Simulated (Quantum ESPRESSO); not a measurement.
# Bands by layer and vacuum level of the (100) face of bcc Na (8-atom slab), part 2 of 9

Aim: the bands that angle-resolved photoemission would see on the (100) face of bcc Na (8-atom slab), and the vacuum level.

Quantum ESPRESSO 7.5; DFT, PBEsol, plane waves, ultrasoft GBRV pseudopotentials, scalar-relativistic.

So far: The starting structure; Relaxing the atoms.

## Step 3: Self-consistent run

The self-consistent run comes first.

scf.in reads:

```
&control
  calculation = 'scf'
  prefix = 'pes'
  outdir = './tmp'
  pseudo_dir = './pp'
  tprnfor = .true.
/
&system
  ibrav = 0
  nat = 8
  ntyp = 1
  ecutwfc = 40.0
  ecutrho = 200.0
  occupations = 'smearing'
  nbnd = 54
  smearing = 'fd'
  degauss = 0.00367
/
&electrons
  conv_thr = 4.8e-08
  mixing_beta = 0.3
  electron_maxstep = 120
  mixing_mode = 'local-TF'
/
ATOMIC_SPECIES
Na 22.9898 na_pbesol_v1.5.uspp.F.UPF
CELL_PARAMETERS angstrom
 4.281999840 0.000000000 0.000000000
 0.000000000 4.281999840 0.000000000
 0.000000000 0.000000000 27.987001080
ATOMIC_POSITIONS crystal
Na 1.000000000 1.000000000 0.765643860
Na 0.500000000 0.500000000 0.691231890
Na 1.000000000 1.000000000 0.615594820
Na 0.500000000 0.500000000 0.538249900
Na 1.000000000 1.000000000 0.461750100
Na 0.500000000 0.500000000 0.384405180
Na 1.000000000 1.000000000 0.308768110
Na 0.500000000 0.500000000 0.234356140
K_POINTS automatic
10 10 1 0 0 0
```

Launch:

```console
$ OMP_NUM_THREADS=1 mpirun -n 4 pw.x -nk 4 -in scf.in > scf.out
```

Output:

```text
[banner, memory and clock lines left out]
Program PWSCF v.7.5 starts

          URL

     Message from routine setup:
     using ibrav=0 with symmetry is DISCOURAGED, use correct ibrav instead

     G-vector sticks info

     bravais-lattice index     =            0
     lattice parameter (alat)  =       8.0918  a.u.
     unit-cell volume          =    3462.9503 (a.u.)^3
     number of atoms/cell      =            8
     number of atomic types    =            1
     number of electrons       =        72.00
     number of Kohn-Sham states=           54
     kinetic-energy cutoff     =      40.0000  Ry
     charge density cutoff     =     200.0000  Ry
     scf convergence threshold =      4.8E-08
     mixing beta               =       0.3000
     number of iterations used =            8  local-TF  mixing
     Exchange-correlation= SLA  PW   PSX  PSC
                           (   1   4  10   8   0   0   0)

     celldm(1)=   8.091807  celldm(2)=   0.000000  celldm(3)=   0.000000
     celldm(4)=   0.000000  celldm(5)=   0.000000  celldm(6)=   0.000000

     crystal axes: (cart. coord. in units of alat)
               a(1) = (   1.000000   0.000000   0.000000 )
               a(2) = (   0.000000   1.000000   0.000000 )
               a(3) = (   0.000000   0.000000   6.535965 )

     reciprocal axes: (cart. coord. in units 2 pi/alat)
               b(1) = (  1.000000  0.000000  0.000000 )
               b(2) = (  0.000000  1.000000  0.000000 )
               b(3) = (  0.000000  0.000000  0.153000 )

     PseudoPot. # 1 for Na read from file:
     ./pp/na_pbesol_v1.5.uspp.F.UPF
     Pseudo is Ultrasoft, Zval =  9.0
     Generated by new atomic code, or converted to UPF format
     Using radial grid of  819 points,  5 beta functions with:
                l(1) =   0
                l(2) =   0
                l(3) =   1
                l(4) =   1
                l(5) =   2
     Q(r) pseudized with  8 coefficients,  rinner =    1.250   1.250   1.250
                                                       1.250   1.250

     atomic species   valence    mass     pseudopotential
     Na                9.00    22.98980     Na( 1.00)

     16 Sym. Ops., with inversion, found ( 8 have fractional translation)

   Cartesian axes

     site n.     atom                  positions (alat units)
         1        Na     tau(   1) = (   1.0000000   1.0000000   5.0042215  )
         2        Na     tau(   2) = (   0.5000000   0.5000000   4.5178674  )
         3        Na     tau(   3) = (   1.0000000   1.0000000   4.0235062  )
         4        Na     tau(   4) = (   0.5000000   0.5000000   3.5179825  )
         5        Na     tau(   5) = (   1.0000000   1.0000000   3.0179825  )
         6        Na     tau(   6) = (   0.5000000   0.5000000   2.5124588  )
         7        Na     tau(   7) = (   1.0000000   1.0000000   2.0180976  )
         8        Na     tau(   8) = (   0.5000000   0.5000000   1.5317435  )

     number of k points=    21  Fermi-Dirac smearing, width (Ry)=  0.0037
                       cart. coord. in units 2pi/alat
        k(    1) = (   0.0000000   0.0000000   0.0000000), wk =   0.0200000
        k(    2) = (   0.0000000   0.1000000   0.0000000), wk =   0.0800000
        k(    3) = (   0.0000000   0.2000000   0.0000000), wk =   0.0800000
        k(    4) = (   0.0000000   0.3000000   0.0000000), wk =   0.0800000
        k(    5) = (   0.0000000   0.4000000   0.0000000), wk =   0.0800000
        k(    6) = (   0.0000000  -0.5000000   0.0000000), wk =   0.0400000
        k(    7) = (   0.1000000   0.1000000   0.0000000), wk =   0.0800000
        k(    8) = (   0.1000000   0.2000000   0.0000000), wk =   0.1600000
        k(    9) = (   0.1000000   0.3000000   0.0000000), wk =   0.1600000
        k(   10) = (   0.1000000   0.4000000   0.0000000), wk =   0.1600000
        k(   11) = (   0.1000000  -0.5000000   0.0000000), wk =   0.0800000
        k(   12) = (   0.2000000   0.2000000   0.0000000), wk =   0.0800000
        k(   13) = (   0.2000000   0.3000000   0.0000000), wk =   0.1600000
        k(   14) = (   0.2000000   0.4000000   0.0000000), wk =   0.1600000
        k(   15) = (   0.2000000  -0.5000000   0.0000000), wk =   0.0800000
        k(   16) = (   0.3000000   0.3000000   0.0000000), wk =   0.0800000
        k(   17) = (   0.3000000   0.4000000   0.0000000), wk =   0.1600000
        k(   18) = (   0.3000000  -0.5000000   0.0000000), wk =   0.0800000
        k(   19) = (   0.4000000   0.4000000   0.0000000), wk =   0.0800000
        k(   20) = (   0.4000000  -0.5000000   0.0000000), wk =   0.0800000
        k(   21) = (  -0.5000000  -0.5000000   0.0000000), wk =   0.0200000

     Dense  grid:   165439 G-vectors     FFT dimensions: (  40,  40, 240)

     Smooth grid:   118393 G-vectors     FFT dimensions: (  36,  36, 216)

     Initial potential from superposition of free atoms

     starting charge      71.9486, renormalised to      72.0000

     negative rho (up, down):  4.916E-04 0.000E+00
     Starting wfcs are   40 randomized atomic wfcs +   14 random wfcs

     per-process dynamical memory:   181.0 Mb

     Self-consistent Calculation

     iteration #  1     ecut=    40.00 Ry     beta= 0.30
     Davidson diagonalization with overlap
     ethr =  1.00E-02,  avg # of iterations =  7.9

     Threshold (ethr) on eigenvalues was too large:
     Diagonalizing with lowered threshold

     Davidson diagonalization with overlap
     ethr =  3.19E-04,  avg # of iterations =  5.9

     negative rho (up, down):  1.499E-05 0.000E+00

     total energy              =    -761.28910331 Ry
     estimated scf accuracy    <       0.23001723 Ry

     iteration #  2     ecut=    40.00 Ry     beta= 0.30
     Davidson diagonalization with overlap
     ethr =  3.19E-04,  avg # of iterations =  1.0

     negative rho (up, down):  1.051E-07 0.000E+00

     total energy              =    -761.26102813 Ry
     estimated scf accuracy    <       0.16785996 Ry

     iteration #  3     ecut=    40.00 Ry     beta= 0.30
     Davidson diagonalization with overlap
     ethr =  2.33E-04,  avg # of iterations =  6.4

     total energy              =    -761.27235306 Ry
     estimated scf accuracy    <       0.00773969 Ry

     iteration #  4     ecut=    40.00 Ry     beta= 0.30
     Davidson diagonalization with overlap
     ethr =  1.07E-05,  avg # of iterations =  8.3

     total energy              =    -761.27327000 Ry
     estimated scf accuracy    <       0.02314030 Ry

     iteration #  5     ecut=    40.00 Ry     beta= 0.30
     Davidson diagonalization with overlap
     ethr =  1.07E-05,  avg # of iterations =  2.5

[...]
estimated scf accuracy    <       0.00181539 Ry

     iteration #  8     ecut=    40.00 Ry     beta= 0.30
     Davidson diagonalization with overlap
     ethr =  2.52E-06,  avg # of iterations =  6.5

     total energy              =    -761.27205485 Ry
     estimated scf accuracy    <       0.00007513 Ry

     iteration #  9     ecut=    40.00 Ry     beta= 0.30
     Davidson diagonalization with overlap
     ethr =  1.04E-07,  avg # of iterations =  1.2

     total energy              =    -761.27209010 Ry
     estimated scf accuracy    <       0.00003602 Ry

     iteration # 10     ecut=    40.00 Ry     beta= 0.30
     Davidson diagonalization with overlap
     ethr =  5.00E-08,  avg # of iterations =  3.9

     total energy              =    -761.27210138 Ry
     estimated scf accuracy    <       0.00001648 Ry

     iteration # 11     ecut=    40.00 Ry     beta= 0.30
     Davidson diagonalization with overlap
     ethr =  2.29E-08,  avg # of iterations =  3.8

     total energy              =    -761.27210214 Ry
     estimated scf accuracy    <       0.00000091 Ry

     iteration # 12     ecut=    40.00 Ry     beta= 0.30
     Davidson diagonalization with overlap
     ethr =  1.27E-09,  avg # of iterations =  2.4

     total energy              =    -761.27210193 Ry
     estimated scf accuracy    <       0.00000061 Ry

     iteration # 13     ecut=    40.00 Ry     beta= 0.30
     Davidson diagonalization with overlap
     ethr =  8.47E-10,  avg # of iterations =  1.9

     total energy              =    -761.27210223 Ry
     estimated scf accuracy    <       0.00000005 Ry

     iteration # 14     ecut=    40.00 Ry     beta= 0.30
     Davidson diagonalization with overlap
     ethr =  7.16E-11,  avg # of iterations =  2.0

     End of self-consistent calculation

          k = 0.0000 0.0000 0.0000 ( 14823 PWs)   bands (ev):

   -53.3241 -53.3241 -52.9483 -52.9483 -52.9401 -52.9401 -52.9311 -52.9298
   -25.4146 -25.4146 -25.3986 -25.3986 -25.3986 -25.3986 -25.0378 -25.0375
   -25.0347 -25.0347 -25.0341 -25.0341 -25.0248 -25.0241 -25.0211 -25.0211
   -25.0202 -25.0202 -25.0180 -25.0160 -25.0160 -25.0077 -25.0068 -25.0068
    -3.1976  -2.9130  -2.3950  -1.6974  -0.8798   0.0002   0.8579   1.7666
     2.2012   3.3450   3.3954   4.3712   4.6371   4.6439   4.6439   4.8891
     4.8892   4.9253   5.1431   5.2998   5.3532   5.3532

          k = 0.0000 0.1000 0.0000 ( 14771 PWs)   bands (ev):

   -53.3241 -53.3241 -52.9483 -52.9483 -52.9401 -52.9401 -52.9311 -52.9298
   -25.4146 -25.4146 -25.3990 -25.3990 -25.3986 -25.3986 -25.0381 -25.0375
   -25.0352 -25.0351 -25.0343 -25.0338 -25.0243 -25.0240 -25.0212 -25.0211
   -25.0210 -25.0204 -25.0176 -25.0165 -25.0160 -25.0074 -25.0071 -25.0070
    -3.1132  -2.8290  -2.3117  -1.6149  -0.7983   0.0802   0.9359   1.8417
     2.2777   3.1763   3.3624   3.5625   3.5996   4.0205   4.6912   4.7156
     4.8640   4.9608   5.3165   5.4249   5.4901   5.5263

          k = 0.0000 0.2000 0.0000 ( 14796 PWs)   bands (ev):

   -53.3241 -53.3241 -52.9483 -52.9483 -52.9401 -52.9401 -52.9310 -52.9299
   -25.4145 -25.4145 -25.4000 -25.4000 -25.3985 -25.3985 -25.0388 -25.0379
   -25.0372 -25.0367 -25.0333 -25.0329 -25.0243 -25.0228 -25.0224 -25.0214
   -25.0212 -25.0208 -25.0176 -25.0172 -25.0159 -25.0081 -25.0073 -25.0069
[...]
4.9309   5.0938   5.1146   5.1759   5.5644   5.6403

          k = 0.0000 0.3000 0.0000 ( 14782 PWs)   bands (ev):

[...]
4.1584   4.7707   5.2907   5.5303   5.5353   5.6533

          k = 0.0000 0.4000 0.0000 ( 14766 PWs)   bands (ev):

[...]
4.5908   4.6729   4.7229   5.1286   5.7959   6.0391

          k = 0.0000-0.5000 0.0000 ( 14740 PWs)   bands (ev):

[...]
4.2404   4.2404   5.3249   5.3249   5.4488   5.4488

          k = 0.1000 0.1000 0.0000 ( 14761 PWs)   bands (ev):

[...]
4.5279   4.5328   5.1911   5.3419   5.4859   5.5068

          k = 0.1000 0.2000 0.0000 ( 14779 PWs)   bands (ev):

[...]
4.1382   4.2862   4.5237   5.1373   5.2023   5.7214

          k = 0.1000 0.3000 0.0000 ( 14787 PWs)   bands (ev):

[...]
4.1002   4.4487   4.4975   4.8226   4.9080   5.5142

          k = 0.1000 0.4000 0.0000 ( 14762 PWs)   bands (ev):

[...]
4.4505   4.5945   4.7317   5.0078   5.0279   5.1934

          k = 0.1000-0.5000 0.0000 ( 14758 PWs)   bands (ev):

[...]
4.3101   4.3101   5.1473   5.1473   5.3202   5.3207

          k = 0.2000 0.2000 0.0000 ( 14771 PWs)   bands (ev):

[...]
4.0045   4.1957   4.2180   4.2567   4.9076   5.1713

          k = 0.2000 0.3000 0.0000 ( 14781 PWs)   bands (ev):

[...]
3.6513   4.1779   4.2658   4.4848   4.5830   4.9720

          k = 0.2000 0.4000 0.0000 ( 14789 PWs)   bands (ev):

[...]
3.9504   4.0284   4.1648   4.6962   4.7290   5.0161

          k = 0.2000-0.5000 0.0000 ( 14782 PWs)   bands (ev):

[...]
4.0969   4.0969   4.2428   4.2428   4.6688   4.6688

          k = 0.3000 0.3000 0.0000 ( 14802 PWs)   bands (ev):

[...]
3.4835   3.7208   4.0985   4.3899   4.6480   4.7292

          k = 0.3000 0.4000 0.0000 ( 14841 PWs)   bands (ev):

[...]
3.6236   3.6765   3.8433   3.8620   4.2793   4.3133

          k = 0.3000-0.5000 0.0000 ( 14846 PWs)   bands (ev):

[...]
3.5080   3.5080   3.7394   3.7394   4.2493   4.2494

          k = 0.4000 0.4000 0.0000 ( 14844 PWs)   bands (ev):

[...]
3.0206   3.3498   3.4788   3.4959   3.9216   4.1829

          k = 0.4000-0.5000 0.0000 ( 14840 PWs)   bands (ev):

[...]
0.1500   0.1500   0.4163   0.4163   0.9063   0.9063   1.5591   1.5591
     1.8035   1.8035   2.0626   2.0626   2.3593   2.3593   2.5297   2.5297
     3.1866   3.1866   3.3362   3.3362   4.0038   4.0038

          k =-0.5000-0.5000 0.0000 ( 14888 PWs)   bands (ev):

   -53.3240 -53.3240 -52.9481 -52.9481 -52.9400 -52.9400 -52.9303 -52.9303
   -25.4138 -25.4138 -25.4023 -25.4023 -25.4023 -25.4023 -25.0412 -25.0412
   -25.0401 -25.0401 -25.0334 -25.0334 -25.0254 -25.0254 -25.0254 -25.0254
   -25.0227 -25.0227 -25.0185 -25.0185 -25.0139 -25.0139 -25.0078 -25.0078
     0.6800   0.6800   0.9328   0.9328   1.1181   1.1181   1.3964   1.3964
     1.4086   1.4086   1.8943   1.8943   2.0681   2.0681   2.4987   2.4987
     2.8665   2.8665   3.4828   3.4828   3.7657   3.7657

     the Fermi energy is    -0.1440 ev

!    total energy              =    -761.27210211 Ry
     estimated scf accuracy    <          9.2E-09 Ry
     smearing contrib. (-TS)   =      -0.00270089 Ry
     internal energy E=F+TS    =    -761.26940123 Ry

     The total energy is F=E-TS. E is the sum of the following terms:
     one-electron contribution =   -2082.78501453 Ry
     hartree contribution      =    1038.95188381 Ry
     xc contribution           =    -112.36328277 Ry
     ewald contribution        =     394.92701227 Ry

     convergence has been achieved in  14 iterations

     Forces acting on atoms (cartesian axes, Ry/au):

     atom    1 type  1   force =     0.00000000    0.00000000   -0.00134163
     atom    2 type  1   force =     0.00000000    0.00000000   -0.00069855
     atom    3 type  1   force =     0.00000000    0.00000000   -0.00075086
     atom    4 type  1   force =     0.00000000    0.00000000    0.00022149
     atom    5 type  1   force =     0.00000000    0.00000000   -0.00022149
     atom    6 type  1   force =     0.00000000    0.00000000    0.00075086
     atom    7 type  1   force =     0.00000000    0.00000000    0.00069855
     atom    8 type  1   force =     0.00000000    0.00000000    0.00134163

     Total force =     0.002409     Total SCF correction =     0.000158

     XML data file, charge density, pseudopotentials, collected wavefunctions

                                        0.00s GPU  (     481 calls)
```

Run time: 2 min. Hardware: 4 MPI ranks of Arm Neoverse V2, shared host; 8 min of CPU time.

This step gave:

- free energy: -10357.6346 eV
- Fermi energy: -0.1440 eV

## Step 4: Planar potential and vacuum level

pp.x writes the bare plus Hartree potential and average.x takes its planar mean, whose flat part in the vacuum is the vacuum level.

pp.in reads:

```
&inputpp
  prefix = 'pes'
  outdir = './tmp'
  filplot = 'v.dat'
  plot_num = 11
/
```

average.in reads:

```
1
v.dat
1.0
400
3
3.779
```

Launch:

```console
$ OMP_NUM_THREADS=1 pp.x -in pp.in > pp.out
$ OMP_NUM_THREADS=1 average.x < average.in > average.out
```

Output:

```text
[banner, memory and clock lines left out]
Program POST-PROC v.7.5 starts

          URL

     ./tmp/pes.save/

     IMPORTANT: XC functional enforced from input :
     Exchange-correlation= PBESOL
                           (   1   4  10   8   0   0   0)
     Any further DFT definition will be discarded
     Please, verify this is what you really want

     G-vector sticks info

     Calling punch_plot, plot_num =  11
     Writing data to file  v.dat
     Message from routine chdens:
     namelist plot not found or invalid, exiting
```

Wall time 1.8 s (1 MPI rank).

Numbers from this step:

```
work function, upper face : 2.634 eV
work function, lower face : 2.634 eV
```

The planar mean, electrostatic potential oscillates, so the rows of the table below give means over windows of 2.1 Å about each position, cut where the curve ends. Its maxima inside the range that stand out by 2 % of the span (Å: eV): 6.6: 17.2, 8.7: 17.3, 10.8: 17.3, 12.9: 17.3, 15.0: 17.3, 17.2: 17.3, 19.3: 17.3, 21.4: 17.2. Its minima: 5.7: 0.930, 7.3: 0.665, 9.4: 0.711, 12.1: 0.806, 14.3: 0.790, 15.9: 0.806, 18.5: 0.711, 20.6: 0.665, 22.2: 0.930.

From the Fermi level. Table of planar mean, electrostatic potential by z; means over each step:

```tsv
z (Å)	planar mean, electrostatic potential (eV)
1.05	2.63
3.15	2.60
5.25	2.98
7.35	7.27
9.45	7.12
11.55	6.91
13.65	7.07
15.75	7.01
17.85	7.17
19.95	7.27
22.05	7.06
24.15	2.51
26.25	2.63
```

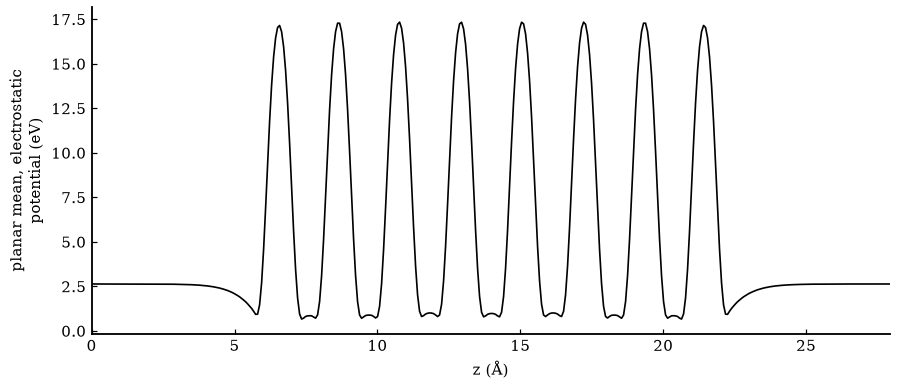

Planar mean, electrostatic potential, plotted against z.

[end of part 2 of 9]

[Logs are printed without paths, hosts, clocks, repeated set-up lines and the standing remarks that a program may print on its own settings, such as how far it seeks lower states.]

[Hosts, paths, dates, database ids (printed as entryN), source tags and the programs' standing remarks are cut or masked in the printed files.]

[Maps of the electrostatic potential energy from the unnamed code leave out the sawtooth potential of an applied field or a dipole correction, so their vacuum need not be flat; work functions include it.]
